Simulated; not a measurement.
## Molecular dynamics of C$_{2}$F$_{6}$S (part 1 of 2)

The run: molecular dynamics of C$_{2}$F$_{6}$S. Method and program: RKS revPBE-d3bj/def2-SVP.

The geometry comes from this level: PBE0-D4/def2-TZVP. Figures and captions count atoms from 1; the log counts them from 0 in places.

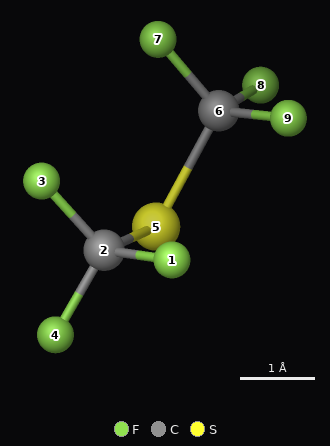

*The starting structure (ball-and-stick view, seen at a tilt; atoms are numbered from 1 in the order of the input).*

Bond lengths as drawn: C–F 1.33 Å and C–S 1.82 Å.

Results in brief

| quantity | value |
| --- | --- |
| outcome | finished |
| mean temperature over the second half | 637 K |
| trajectory | 20 steps, 10 fs |
| ensemble | nvt_nose_hoover |
| temperature in the input | 1000 K |
| time step | 0.5 fs |
| potential energy (last step) | −29184.8876 eV |
| mean-field energy (last step) | −29184.3967 eV |
| dispersion energy (last step) | −0.4910 eV |
| SCF solution under orbital rotations (last step) | stable |
| largest force (length of the vector) (last step) | 3.103 eV/Å |
| dipole moment (last step) | 1.18 D |
| hardware | 2 CPU threads, shared host |
| wall time | 56 s (CPU time 96 s) |
| peak memory | 0.19 GiB |

Remarks

So short a trajectory is not equilibrated. The temperature stays far from the 1000 K of the thermostat over the second half: the run isn't equilibrated.

The input
```yaml
crystal:
  periodic: [false, false, false]
  atoms:
    - {symbol: F, position_ang: [1.584756, -0.687081, 0.856401]}
    - {symbol: C, position_ang: [1.213907, -0.573526, -0.411856]}
    - {symbol: F, position_ang: [0.569141, -1.683423, -0.745418]}
    - {symbol: F, position_ang: [2.306602, -0.476426, -1.165042]}
    - {symbol: S, position_ang: [0.253694, 0.936008, -0.741957]}
    - {symbol: C, position_ang: [-1.173998, 0.641492, 0.346466]}
    - {symbol: F, position_ang: [-1.856661, -0.449224, 0.025232]}
    - {symbol: F, position_ang: [-1.967830, 1.698224, 0.192039]}
    - {symbol: F, position_ang: [-0.841211, 0.547657, 1.626834]}
basis:
  gaussian: {orbitals: def2-SVP}
hamiltonian: {xc: {name: revPBE}, dispersion: d3bj}
md: {timestep: 0.5 fs, n_steps: 20, ensemble: nvt_nose_hoover, temperature: 1000, initial_velocities: maxwell_boltzmann, seed: 282}
```

Run as:
```bash
dft run in.yaml --threads 2 --pin off --events-out ev --progress --plain --max-ram 32768MiB --backend cpu
```

Log
```
Functional definition: revPBE
  name "revPBE"
  cite "Zhang & Yang, Phys. Rev. Lett. 80, 890 (1998) doi:10.1103/PhysRevLett.80.890"
  cite "Perdew, Burke & Ernzerhof, Phys. Rev. Lett. 77, 3865 (1996) doi:10.1103/PhysRevLett.77.3865"
  parameter kappa = 1.245
  parameter beta = 0.06672455060314922
  exchange = pbe_x(kappa = kappa, mu = beta*pi^2/3)
  correlation = pbe_c(beta = beta)
1409 factors; their error is unknown
mean field evaluation 1: about -29181.4499 eV, gradient 4.9e1 eV
mean field evaluation 2: about -29173.9868 eV, gradient 8.7e1 eV
mean field evaluation 4: about -29184.7780 eV, gradient 1.1e0 eV
mean field evaluation 8: about -29184.7768 eV, gradient 5.9e-2 eV
mean field -29184.67375551 eV, -1072.5169784326 hartree, gradient 7.3e-5 eV, S^2 0.000000; 0 other end points of the search recorded, 0 dependent functions left out
the calculation of the forces begins
reference -29184.67377504 eV, -1072.5169791504 hartree; 41, 41 occupied and 89, 89 virtual orbitals, 1409 factors
md step     0: t =     0.00 fs  T =  1000.0 K  F+E_penalty+E_count = -29185.16906784 eV  E_kin = 0.904820 eV  conserved = -29184.26424785 eV  (25 SCF iters)
these checks for a lower state are left out or cut short: starts, cluster_reference, orbital_swaps, neighbouring_geometries, increment
1409 factors; their error is unknown
mean field evaluation 16: about -29184.7709 eV, gradient 1.6e0 eV
mean field -29184.67112064 eV, -1072.5168816028 hartree, gradient 2.5e-5 eV, S^2 0.000000; 0 other end points of the search recorded, 0 dependent functions left out
[... from here on the field's lines of each further geometry are left out, up to the last ...]
md step     1: t =     0.50 fs  T =   996.9 K  F+E_penalty+E_count = -29185.16624382 eV  E_kin = 0.901995 eV  conserved = -29184.26424889 eV  (28 SCF iters)
md step     2: t =     1.00 fs  T =   983.5 K  F+E_penalty+E_count = -29185.15413855 eV  E_kin = 0.889923 eV  conserved = -29184.26421565 eV  (28 SCF iters)
md step     3: t =     1.50 fs  T =   960.6 K  F+E_penalty+E_count = -29185.13329601 eV  E_kin = 0.869149 eV  conserved = -29184.26414872 eV  (28 SCF iters)
md step     4: t =     2.00 fs  T =   929.2 K  F+E_penalty+E_count = -29185.10478069 eV  E_kin = 0.840732 eV  conserved = -29184.26405308 eV  (29 SCF iters)
md step     5: t =     2.50 fs  T =   891.0 K  F+E_penalty+E_count = -29185.07011643 eV  E_kin = 0.806192 eV  conserved = -29184.26393387 eV  (28 SCF iters)
md step     6: t =     3.00 fs  T =   848.1 K  F+E_penalty+E_count = -29185.03119856 eV  E_kin = 0.767419 eV  conserved = -29184.26379847 eV  (28 SCF iters)
md step     7: t =     3.50 fs  T =   803.0 K  F+E_penalty+E_count = -29184.99017252 eV  E_kin = 0.726551 eV  conserved = -29184.26365508 eV  (29 SCF iters)
md step     8: t =     4.00 fs  T =   758.0 K  F+E_penalty+E_count = -29184.94929281 eV  E_kin = 0.685832 eV  conserved = -29184.26351586 eV  (29 SCF iters)
md step     9: t =     4.50 fs  T =   715.6 K  F+E_penalty+E_count = -29184.91075709 eV  E_kin = 0.647449 eV  conserved = -29184.26339012 eV  (29 SCF iters)
md step    10: t =     5.00 fs  T =   677.9 K  F+E_penalty+E_count = -29184.87654969 eV  E_kin = 0.613380 eV  conserved = -29184.26328749 eV  (28 SCF iters)
md step    11: t =     5.50 fs  T =   646.8 K  F+E_penalty+E_count = -29184.84829460 eV  E_kin = 0.585241 eV  conserved = -29184.26321478 eV  (29 SCF iters)
md step    12: t =     6.00 fs  T =   623.5 K  F+E_penalty+E_count = -29184.82714384 eV  E_kin = 0.564180 eV  conserved = -29184.26317606 eV  (30 SCF iters)
md step    13: t =     6.50 fs  T =   608.8 K  F+E_penalty+E_count = -29184.81371040 eV  E_kin = 0.550811 eV  conserved = -29184.26317213 eV  (31 SCF iters)
md step    14: t =     7.00 fs  T =   602.5 K  F+E_penalty+E_count = -29184.80805416 eV  E_kin = 0.545196 eV  conserved = -29184.26320114 eV  (31 SCF iters)
md step    15: t =     7.50 fs  T =   604.4 K  F+E_penalty+E_count = -29184.80971800 eV  E_kin = 0.546883 eV  conserved = -29184.26325815 eV  (31 SCF iters)
md step    16: t =     8.00 fs  T =   613.4 K  F+E_penalty+E_count = -29184.81780642 eV  E_kin = 0.554988 eV  conserved = -29184.26333445 eV  (31 SCF iters)
md step    17: t =     8.50 fs  T =   628.1 K  F+E_penalty+E_count = -29184.83109911 eV  E_kin = 0.568298 eV  conserved = -29184.26342274 eV  (29 SCF iters)
md step    18: t =     9.00 fs  T =   647.0 K  F+E_penalty+E_count = -29184.84817059 eV  E_kin = 0.585395 eV  conserved = -29184.26351577 eV  (31 SCF iters)
md step    19: t =     9.50 fs  T =   668.4 K  F+E_penalty+E_count = -29184.86750857 eV  E_kin = 0.604775 eV  conserved = -29184.26360613 eV  (31 SCF iters)
the calculation of the forces begins
reference -29184.39666114 eV, -1072.5067954024 hartree; 41, 41 occupied and 89, 89 virtual orbitals, 1409 factors
1409 factors; their error is unknown
mean field evaluation 192: about -29184.3966 eV, gradient 1.5e-4 eV
mean field -29184.39664197 eV, -1072.5067946977 hartree, gradient 7.1e-6 eV, S^2 0.000000; 1 other end points of the search recorded, 0 dependent functions left out
the calculation of the forces begins
reference -29184.39666114 eV, -1072.5067954024 hartree; 41, 41 occupied and 89, 89 virtual orbitals, 1409 factors
md step    20: t =    10.00 fs  T =   690.7 K  F+E_penalty+E_count = -29184.88762144 eV  E_kin = 0.624952 eV  conserved = -29184.26368969 eV  (29 SCF iters)
```

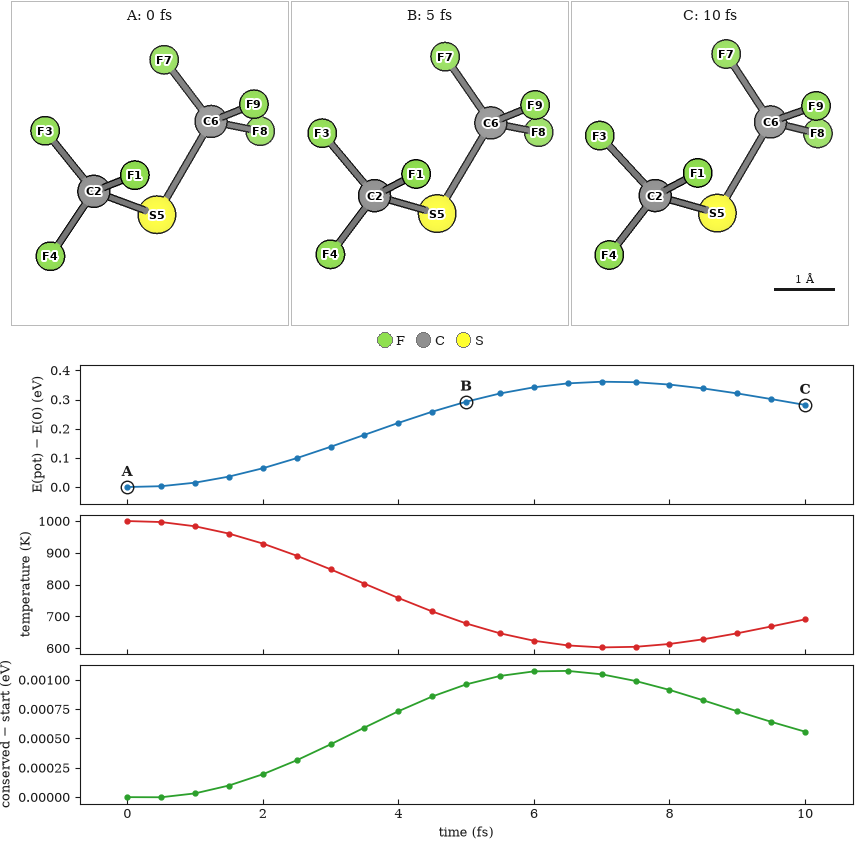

*Frames of the molecular dynamics (ball-and-stick, seen at a tilt) above the curves, on which the letters mark them.*

The trajectory kept here has 21 frames over 10 fs. The temperature starts at 1000 K, ranges from 603 to 1000 K and averages 637 K over the second half. The potential energy ends 0.281 eV above its first value. The conserved quantity stays within 0.0011 eV. After an unweighted best fit of the last frame on the first, the root-mean-square displacement is 0.08 Å, and F3 has moved furthest (0.13 Å).

```
Total energy: -29184.88764061 eV, -1072.5248385652 hartree
Atom 0 at     1.530860    -0.665719     0.890725 Å, force     0.004518     0.003660    -0.166944 eV/Å
Atom 1 at     1.257049    -0.513384    -0.420530 Å, force    -1.700068    -2.586317     0.219538 eV/Å
Atom 2 at     0.602204    -1.668813    -0.875670 Å, force    -0.215917     0.662945     0.933955 eV/Å
Atom 3 at     2.350083    -0.533578    -1.118039 Å, force     1.881069     1.193391    -0.736610 eV/Å
Atom 4 at     0.213135     0.934609    -0.747399 Å, force     0.963350     0.635218    -1.010263 eV/Å
Atom 5 at    -1.163738     0.640468     0.338798 Å, force    -0.835652    -1.512383     1.818813 eV/Å
Atom 6 at    -1.935004    -0.484369     0.082142 Å, force     1.037573     0.914930     0.232132 eV/Å
Atom 7 at    -1.938561     1.700741     0.142559 Å, force    -0.515983     0.591542     0.266358 eV/Å
Atom 8 at    -0.780103     0.566451     1.687844 Å, force    -0.618890     0.097013    -1.556979 eV/Å
Dipole moment:     0.105104     0.195714    -0.103229 e Å
```

Trajectory as extended XYZ (Å, eV, eV/Å), 21 frames, from step=0 to step=20
```
9
Properties=species:S:1:pos:R:3:forces:R:3 step=0 time_fs=0.0 energy=-29185.16907 temperature=1000.0
F     1.5848   -0.6871    0.8564    0.2233  -0.0235   1.0647
C     1.2139   -0.5735   -0.4119    0.0037   0.1573  -0.0994
F     0.5691   -1.6834   -0.7454   -0.6215  -0.8524  -0.2679
F     2.3066   -0.4764   -1.1650    0.8351   0.1295  -0.6101
S     0.2537    0.9360   -0.7420    0.1669   0.6450  -0.5074
C    -1.1740    0.6415    0.3465    0.0695   0.1236  -0.1206
F    -1.8567   -0.4492    0.0252   -0.4700  -0.9292  -0.3155
F    -1.9678    1.6982    0.1920   -0.5813   0.8499  -0.1604
F    -0.8412    0.5477    1.6268    0.3744  -0.1001   1.0167
9
Properties=species:S:1:pos:R:3:forces:R:3 step=1 time_fs=0.5 energy=-29185.16624 temperature=996.9
F     1.5818   -0.6861    0.8573    0.2364  -0.0031   1.0369
C     1.2203   -0.5675   -0.4139   -0.4099  -0.1831   0.0457
F     0.5712   -1.6828   -0.7522   -0.5470  -0.6712  -0.1927
F     2.3058   -0.4801   -1.1609    1.1300   0.2263  -0.7744
S     0.2512    0.9353   -0.7416    0.2313   0.7078  -0.5826
C    -1.1731    0.6443    0.3437    0.0477  -0.1914   0.1361
F    -1.8609   -0.4510    0.0282   -0.3563  -0.7745  -0.2853
F    -1.9653    1.6968    0.1897   -0.6455   0.9541  -0.1656
F    -0.8381    0.5485    1.6302    0.3133  -0.0648   0.7820
9
Properties=species:S:1:pos:R:3:forces:R:3 step=2 time_fs=1.0 energy=-29185.15414 temperature=983.5
F     1.5788   -0.6852    0.8583    0.2472   0.0176   0.9995
C     1.2266   -0.5615   -0.4159   -0.8282  -0.5107   0.2075
F     0.5731   -1.6822   -0.7589   -0.4778  -0.4988  -0.1192
F     2.3050   -0.4837   -1.1569    1.4362   0.3212  -0.9448
S     0.2488    0.9346   -0.7412    0.2973   0.7674  -0.6574
C    -1.1723    0.6470    0.3410    0.0233  -0.5013   0.3868
F    -1.8651   -0.4528    0.0312   -0.2425  -0.6196  -0.2557
F    -1.9629    1.6955    0.1874   -0.7080   1.0543  -0.1699
F    -0.8350    0.5493    1.6338    0.2526  -0.0301   0.5533
9
Properties=species:S:1:pos:R:3:forces:R:3 step=3 time_fs=1.5 energy=-29185.13330 temperature=960.6
F     1.5759   -0.6842    0.8595    0.2558   0.0383   0.9535
C     1.2328   -0.5556   -0.4179   -1.2445  -0.8214   0.3819
F     0.5750   -1.6817   -0.7657   -0.4150  -0.3373  -0.0476
F     2.3045   -0.4873   -1.1529    1.7483   0.4131  -1.1181
S     0.2464    0.9340   -0.7409    0.3644   0.8229  -0.7309
C    -1.1714    0.6496    0.3383   -0.0039  -0.8011   0.6284
F    -1.8694   -0.4548    0.0341   -0.1301  -0.4667  -0.2271
F    -1.9606    1.6944    0.1850   -0.7677   1.1488  -0.1729
F    -0.8319    0.5502    1.6374    0.1928   0.0033   0.3327
9
Properties=species:S:1:pos:R:3:forces:R:3 step=4 time_fs=2.0 energy=-29185.10478 temperature=929.2
F     1.5730   -0.6832    0.8607    0.2619   0.0586   0.8998
C     1.2386   -0.5498   -0.4198   -1.6511  -1.1119   0.5636
F     0.5768   -1.6812   -0.7725   -0.3592  -0.1880   0.0218
F     2.3042   -0.4909   -1.1492    2.0599   0.5008  -1.2900
S     0.2440    0.9335   -0.7407    0.4319   0.8735  -0.8021
C    -1.1705    0.6521    0.3358   -0.0341  -1.0856   0.8581
F    -1.8737   -0.4568    0.0370   -0.0202  -0.3177  -0.1994
F    -1.9584    1.6934    0.1826   -0.8233   1.2353  -0.1741
F    -0.8287    0.5510    1.6410    0.1342   0.0349   0.1224
9
Properties=species:S:1:pos:R:3:forces:R:3 step=5 time_fs=2.5 energy=-29185.07012 temperature=891.0
F     1.5702   -0.6822    0.8621    0.2655   0.0779   0.8396
C     1.2442   -0.5443   -0.4215   -2.0395  -1.3799   0.7462
F     0.5786   -1.6808   -0.7793   -0.3107  -0.0516   0.0889
F     2.3042   -0.4944   -1.1456    2.3631   0.5835  -1.4556
S     0.2417    0.9330   -0.7405    0.4991   0.9184  -0.8702
C    -1.1696    0.6544    0.3334   -0.0676  -1.3501   1.0735
F    -1.8780   -0.4588    0.0399    0.0863  -0.1743  -0.1726
F    -1.9563    1.6926    0.1802   -0.8733   1.3118  -0.1733
F    -0.8255    0.5518    1.6446    0.0771   0.0643  -0.0765
```

Hardware used: 2 threads of AMD EPYC 7R13. The machine was shared, and the program was a development build.
